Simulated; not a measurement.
# The vacancy V_O (site 1) in ZrO2 (P2_1/c) at charge −1, part 2 of 2

Wanted: the geometry of V_O (site 1) at charge −1 in ZrO2 (P2_1/c), and the states that it brings. We take a cell of 96 host atoms with 1 O taken out.

Plane-wave PAW DFT, r2SCAN; relaxation and single points of a defect supercell at fixed charge in a uniform background.

So far: The starting structure; Geometry, r2SCAN.

## (2) Geometry, r2SCAN (continued)

Level of this step: plane-wave PAW DFT, r2SCAN; relaxation of all atoms of a defect supercell at fixed charge in a uniform background; PAW set soft_1.

Relaxation path:

```csv
step,energy less that of the first step (eV),largest force component (eV/Å)
1,0.0000,1.7485
2,-1.2178,0.7786
3,-1.8063,0.2179
4,-1.8234,0.0848
5,-1.8310,0.1386
6,-1.8317,0.2803
7,-1.8577,0.2714
8,-1.2624,1.8546
9,-1.8924,0.1933
10,-1.7285,0.8141
11,-1.9043,0.0554
12,-1.8929,0.1414
13,-1.9057,0.0194
```

Relaxation steps 8, 10, 12 were tried and not accepted.

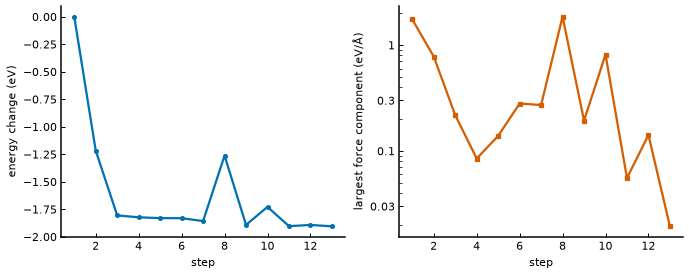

Energy and largest force along the relaxation.

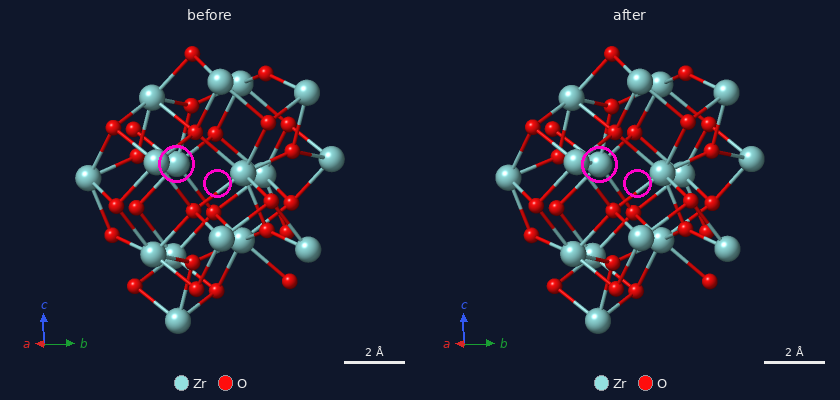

Before and after: the atoms that start within 5 Å of the centre. Zr14, which moves most, is ringed if it is among them. A ring with no atom in it marks the empty centre.

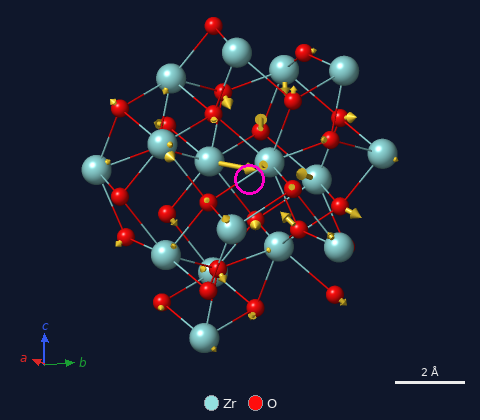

Displacements in the relaxation from the typed sites near the centre, exaggerated, the mean shift taken out; the longest in the cell stands for 0.11 Å. A ring marks the centre wherever it is empty.

The atoms that moved most (Å, from the sites as typed, ahead of the random displacement, the mean shift of all atoms taken out):

```csv
atom,dx,dy,dz,length
Zr14,0.033,0.103,-0.025,0.111
O20,-0.084,-0.022,0.041,0.096
O65,0.046,0.048,-0.032,0.074
Zr39,0.071,-0.017,0.007,0.074
O76,-0.007,-0.037,0.035,0.052
O42,0.003,0.041,-0.023,0.047
O23,0.023,0.019,-0.034,0.045
O71,0.029,-0.022,-0.009,0.038
```

The largest force component ends at 0.0194 eV/Å, within the tolerance of 0.02 eV/Å. The energy fell by 1.91 eV, counted from the randomly displaced start.

The atoms nearest to the centre after the run:

```csv
atom,distance (Å)
Zr14,1.954
Zr87,2.038
Zr1,2.158
O10,2.528
O76,2.531
O23,2.769
O65,2.804
O11,2.819
O89,2.834
```

## (3) Single point on the relaxed structure

The relaxed structure is kept and the sampling changed to a 2×2×2 shifted mesh. This run also reports how far each state near the gap is spread, and the spin density at the nuclei.

The sampling is now a 2×2×2 shifted mesh.

Contents of qm1_M1.point/input.yaml:

```yaml
crystal:
  checkpoint: "../qm1_M1.relax.run"
  host: checkpoint
total_charge: -1
basis:
  ecutwfc: 500
  xc_grid: 2
hamiltonian:
  xc: r2scan
  pseudopotentials: { kind: paw, paw: { folder: soft_1 } }
kpoints:
  mp_grid: { grid: [2, 2, 2], shift: [0.5, 0.5, 0.5] }
magnetization:
  spin_polarized: true
  initial_magnetization: 1
  spin_locking: { lock_magnetization: hard }
scf:
  occupations: { method: fermi_dirac, width: 0.01 }
  max_iter: 60
output:
  forces: true
  eigenvalues: true
  charged_corrections:
    epsilon: [[5.41, 0.0, 0.17], [0.0, 5.46, 0.0], [0.17, 0.0, 5.06]]
    static_epsilon: [[24.57, 0.0, 1.56], [0.0, 22.75, 0.0], [1.56, 0.0, 17.9]]
    defect_position: [0.465398, 0.416844, 0.577988]
  eigenstates: { localisation: true }
  populations: true
  efg: {}
  band_densities: [{ bands: [v1, v1] }, { bands: [c1, c1] }]
  write_density: true
  write_potential: true
  volumetric_format: npy
checkpoint:
  read: "../qm1_M1.relax.run"
  write: "../qm1_M1.point.run"
  compress: false
  write_wavefunctions: false
  write_every: 100000
```

Run with:

```
> dft run input.yaml --threads 8 --pin off --max-ram 15073MiB --backend cpu --events-out ev --progress --plain --runs-dir out
```

Numbers of over 12 decimals in the logs are rounded to 6 here.

The log of the run:

```text
[...]
crystal.checkpoint: the structure is that of <dir>, a `relax` run, at its step 13: its result, under r2scan at a charge of -1 e; 95 atoms read, 0 with a starting moment; crystal.structure_sha256 for this input is
Zr: output.efg is read without spin–orbit coupling, which moves field gradients at and beside such atoms by some per cent and up to a factor of two; PAW files take it under magnetization.noncollinear and magnetization.spin_orbit
[...]
Crystal: 95 atoms, lattice volume = 1132.759 Å³
Basis set: ecut = 500 eV, 28759 PW (Γ), exchange–correlation on 160×160×160 points (8 copies of the dense FFT grid, shifted against one another)
Bands: 477, of which v1, the nominal top of the filled ones, is band 382 counted from 1 (381 counted from 0)
Symmetry: 1 space group operations
[...]
k-points: 4 of 8 (time reversal used)
[...]
Stability of the state it starts from, as read at its close in the collinear treatment: not read, because the mixer in use, unlike msr1, does not test its closes by its own steps (another_mixer); its run was given moments
Starting moments: Σ|m| = 1 μB on 95 of 95 sites; this step starts from the density that it was given
[...]
SCF iter   8: F=-170237.621845 eV  HF=-170237.621845 eV  |F-HF|=4.07e-10  |Δ(HF+E_count)|=   1.02e-8  Δρ=7.71e-7 (↑7.33e-7 ↓7.71e-7)  dr2=2.56e-8  dr2_τ=2.17e-10  dr2_m=3.72e-10  M=1.000 μB ∫|m|=1.189 μB  ethr=9.55e-12  ⟨swp⟩=7.9  Hψ=19827  notcnv=0
SCF 1 converged in 8 iterations: F = -170237.621845 eV  dr2 = 2.56e-8
[...]
this state was not tested for a lower state beside it, because the mixer in use, unlike msr1, does not test its closes by its own steps (another_mixer; see scf.mixing.algorithm and scf.lower_state_search)
SCF converged after 8 iterations
Magnetization: 1.0000 μB (382.0000 up, 381.0000 down)
Absolute magnetization: 1.2044 μB (∫|ρ↑−ρ↓|, with the PAW one-centre terms)
[...]
Per-site moments (μB) at R_I (Å): [(-0.00241904, 0.842975), (0.00366695, 0.846762), (0.010711, 0.850018), [... 92 left out ...]
Free energy (F): -170237.621845 eV
[...]
Internal energy: -170237.621845 eV  (E = F + TS)
E sigma→0 (E₀):  -170237.621845 eV
Fermi energy:    14.013931 (↑ 14.019984, ↓ 13.582232) eV
[...]
--- Forces (eV/Å), atoms counted from 1 ---
  atom   1  Zr     0.00739901     0.00307721    -0.01324335
  atom   2  Zr    -0.00692458     0.00543905    -0.00711619
  [... 7 atoms left out ...]
  atom  10  O     -0.00848795     0.01060265     0.01375519
  atom  11  O     -0.00124782    -0.00211122     0.00695374
  [... 2 atoms left out ...]
  atom  14  Zr    -0.00253991    -0.01361124    -0.00751645
  [... 8 atoms left out ...]
  atom  23  O      0.00128482    -0.00201380    -0.00256845
  [... 41 atoms left out ...]
  atom  65  O      0.00653837     0.00194350    -0.00766357
  [... 1 atom left out ...]
  atom  67  O     -0.00312217     0.00130161    -0.00045504
  [... 8 atoms left out ...]
  atom  76  O     -0.00453721     0.00176946     0.00184862
  [... 10 atoms left out ...]
  atom  87  Zr     0.02203097     0.00510052     0.01104462
  [... 1 atom left out ...]
  atom  89  O     -0.00386609    -0.00135678     0.00083986
  [... 6 atoms left out ...]
  max |Σ_I F_I| component: 1.37e-3 eV/Å
--- PAW observables at the nuclei: V_zz in 10²¹ V/m², potentials from the cell's mean, atoms counted from 1 ---
  atom   1  Zr V_zz =    +7.054231   η = 0.8963   by run symmetry: allowed
            electrostatic potential = -5924.974525 V   contact ρ = 508395.005332 e/Å³   contact ρ_s (e/Å³): all electrons -0.065342, valence -0.075584
  [... 16 lines on atoms farther from the defect left out ...]
  atom  10  O  V_zz =    -1.473254   η = 0.9976   by run symmetry: allowed
[...]
atom  11  O  V_zz =    -1.071113   η = 0.6438   by run symmetry: allowed
[...]
atom  14  Zr V_zz =   +10.325535   η = 0.6799   by run symmetry: allowed
[...]
atom  23  O  V_zz =    -1.011414   η = 0.6649   by run symmetry: allowed
[...]
atom  65  O  V_zz =    -1.007699   η = 0.6435   by run symmetry: allowed
[...]
atom  67  O  V_zz =    +1.316266   η = 0.5426   by run symmetry: allowed
[...]
atom  76  O  V_zz =    +1.808579   η = 0.4388   by run symmetry: allowed
[...]
atom  87  Zr V_zz =    +9.149199   η = 0.9608   by run symmetry: allowed
[...]
atom  89  O  V_zz =    +0.828678   η = 0.1125   by run symmetry: allowed
[...]
F Makov-Payne    = n/a  (the rows are of the electrons' constant alone; dft place-levels tells what screens the charge)
[...]
--- Band table (eV; the first three rows and the last of 8) ---
[...]
[... further k-points left out ...]
--- Löwdin populations: 95 sites ---
  site symbol       q [e]    m [muB]
     0     Zr     10.7003     0.0062
     1     Zr     10.4632     0.0089
  [... 7 atoms left out ...]
     9      O      6.7224     0.0019
    10      O      6.6960     0.0081
  [... 2 atoms left out ...]
    13     Zr     10.8280     0.4758
  [... 8 atoms left out ...]
    22      O      6.6907    -0.0000
  [... 41 atoms left out ...]
    64      O      6.7017    -0.0017
  [... 1 atom left out ...]
    66      O      6.7541     0.0002
  [... 8 atoms left out ...]
    75      O      6.6886     0.0005
  [... 10 atoms left out ...]
    86     Zr     10.6908     0.0087
  [... 1 atom left out ...]
    88      O      6.7040     0.0010
  [... 6 atoms left out ...]
  spilling = 0.004283 (of n_electrons = 763.000000)
--- Band densities, each state counted as filled ---
  window                                       electrons  max residual (eV)  cut levels
  bands: [v1, v1]                    1.000000 + 1.000000             1.1e-4           0
  bands: [c1, c1]                    1.000000 + 1.000000             1.6e-4           0
```

It took 8.3 min on 8 threads of Arm Neoverse V1, shared host; peak memory 11 GiB; 63 min of CPU time.

Under r2SCAN at a 2×2×2 shifted mesh the largest force component on this structure is 0.02 eV/Å.

States next to the filling edge at the first k-point, on the run's own zero (eigenstates.tsv). The participation number counts the atoms that a state is spread over, of 95; bands count from 0.

```csv
spin,band,energy (eV),occupation,participation,largest share on,share
down,375,9.517,1.00,41.0,O41,0.05
down,376,9.598,1.00,61.7,O70,0.03
down,377,9.629,1.00,37.4,O70,0.04
down,378,9.740,1.00,18.7,O35,0.09
down,379,9.860,1.00,19.8,O71,0.07
down,380,12.952,1.00,6.4,Zr87,0.25
down,381,14.232,0.00,62.4,Zr87,0.03
down,382,14.286,0.00,52.6,Zr14,0.05
down,383,14.403,0.00,52.4,Zr62,0.05
down,384,14.474,0.00,42.5,Zr87,0.08
down,385,14.550,0.00,51.0,Zr72,0.05
up,376,9.596,1.00,61.5,O70,0.03
up,377,9.625,1.00,37.0,O70,0.04
up,378,9.735,1.00,18.6,O35,0.09
up,379,9.858,1.00,19.7,O71,0.07
up,380,12.805,1.00,6.8,Zr14,0.24
up,381,13.814,1.00,8.2,Zr14,0.31
up,382,14.218,0.00,62.6,Zr25,0.03
up,383,14.344,0.00,60.9,Zr74,0.03
up,384,14.427,0.00,49.8,Zr87,0.06
up,385,14.515,0.00,53.3,Zr72,0.04
up,386,14.560,0.00,53.9,Zr49,0.04
```

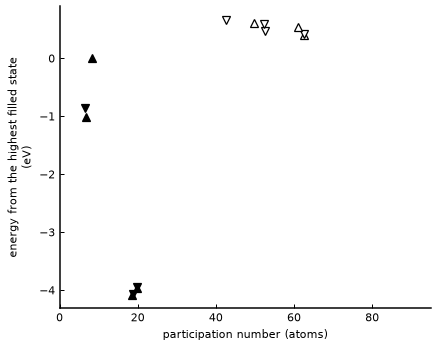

States next to the filling edge at the first k-point: energy against spread. Filled marks are occupied, open marks empty; triangles up and down are the spins.

Under r2SCAN at the first k-point of a 2×2×2 shifted mesh, the highest filled state is spin up, spread over 8 of 95 atoms, and the lowest empty one, 0.40 eV above it, is spin up, spread over 63 of 95 atoms.

Valence electrons by atom (Löwdin), nearest atoms first, with the excess over far atoms of the same element, which can also hold differences between inequivalent host sites (the log counts sites from 0):

```csv
atom,distance from the centre (Å),electrons,excess
Zr14,1.95,10.828,0.368
Zr87,2.04,10.691,0.230
Zr1,2.16,10.700,0.240
O10,2.53,6.722,-0.008
O76,2.53,6.689,-0.042
O23,2.77,6.691,-0.039
O65,2.80,6.702,-0.028
O11,2.82,6.696,-0.034
```

The largest moments in the atoms' spheres: Zr14 0.17, Zr39 0.06, Zr13 0.02, O20 0.02, O44 0.01, Zr3 0.01 μB.

Contact couplings A = (2/3) μ0 ge μB gN μN ρs / (2S h), for each element's most abundant magnetic isotope:

```csv
atom,isotope,distance from the centre (Å),contact spin density (e/Å³),A (MHz)
Zr39,91Zr,3.53,-0.384,23.7
Zr87,91Zr,2.04,-0.275,17.0
Zr13,91Zr,3.73,-0.176,10.9
O11,17O,2.82,0.118,-10.6
Zr14,91Zr,1.95,-0.161,10.0
Zr15,91Zr,5.21,0.135,-8.3
Zr63,91Zr,4.49,-0.0711,4.4
Zr1,91Zr,2.16,-0.0653,4.0
O21,17O,4.33,0.0427,-3.8
O32,17O,4.22,0.0407,-3.7
```

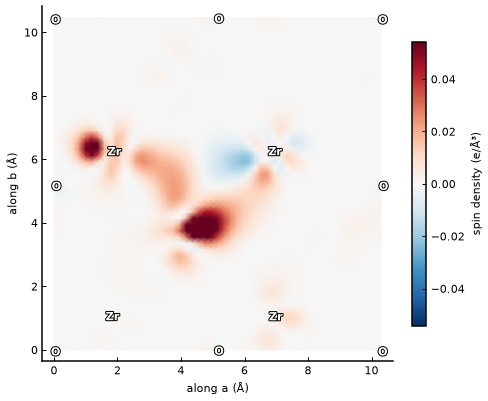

Spin density in the ab plane at fractional z = 0.578, through the centre, with atoms of Zr and O within 0.45 Å of it.

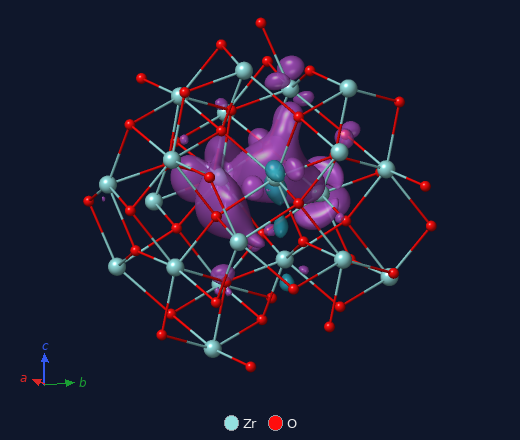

Surfaces of spin density = ±0.014 e/Å³, which hold about 50 % of the integral of its size. The two colours are the two signs. Atoms within 5.5 Å of the centre are drawn.

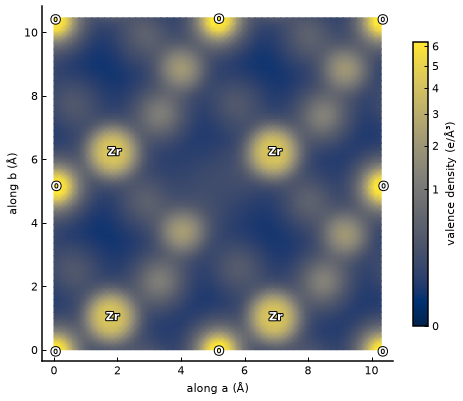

Valence density in the ab plane at fractional z = 0.578, through the centre, with atoms of Zr and O within 0.45 Å of it. It is the smooth field of the valence electrons, not physical close to the nuclei. The colour scale is stretched toward low values.

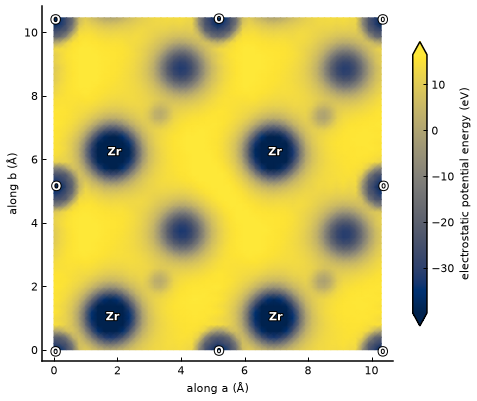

Electrostatic potential energy in the ab plane at fractional z = 0.578, through the centre, with atoms of Zr and O within 0.45 Å of it. With pseudopotentials it is smooth inside the atoms' cores, unlike the true potential.

From the caveats of place-levels on the r2SCAN run of this state at a 2×2×2 shifted mesh, each cut to its opening words:

- charge −1 (1 μB): flagged: stability check not made

## (4) What came out

```yaml
charge: −1
total_moment: 1.00 μB, locked in the input
energy_gained_in_the_first_finished_relaxation_of_this_state_as_set_up: 1.91 eV, from the randomly displaced start
largest_displacement_from_the_ideal_sites: 0.11 Å
atoms_nearest_to_the_centre: Zr 1.95, Zr 2.04, Zr 2.16, O 2.53, O 2.53, O 2.77, O 2.80, O 2.82 Å
highest_filled_state_at_the_first_k_point: spin up, spread over 8 of 95 atoms
lowest_empty_state_at_the_first_k_point: 0.40 eV above it, spin up, spread over 63 of 95 atoms
largest_contact_hyperfine_coupling: 24 MHz (91Zr, Zr39)
```

At charge −1 the cell relaxes by 1.91 eV from its start (a figure that depends in part on that start) in its first finished relaxation; after the last one (r2SCAN) atoms stand up to 0.11 Å from the ideal sites; at the first k-point the highest filled state is spread over 8 of 95 atoms and the lowest empty one lies 0.40 eV above it. place-levels (r2SCAN) holds charge −1 at 1 μB, and puts (0/−1) at 4.22 eV above the valence top, with a gap of 4.16 eV. The energy fell by 1.906 eV from the randomly displaced start; against the sites as typed, Zr14 ends farthest off, by 0.11 Å, once the mean shift is taken out. Against a neutral run at the same places, place-levels reads the difference in charge as narrow (1.56 Å where it is widest against the cell, wide from 1.76 Å); the carrier so read can be that of either run. Limits: r2SCAN makes the gap too small and tends to spread out bound carriers.

[Logs are printed without paths, hosts, clocks, repeated set-up lines and the standing remarks that a program may print on its own settings, such as how far it seeks lower states.]

[Hosts, paths, dates, database ids (printed as entryN), source tags and the programs' standing remarks are cut or masked in the printed files.]

[A defect's name tells the site on which it was built; relaxed atoms can leave that site.]

[For some hosts the program warned that the k-mesh of the response run may be too coarse for force constants and the static dielectric constant; such warnings are not shown here.]
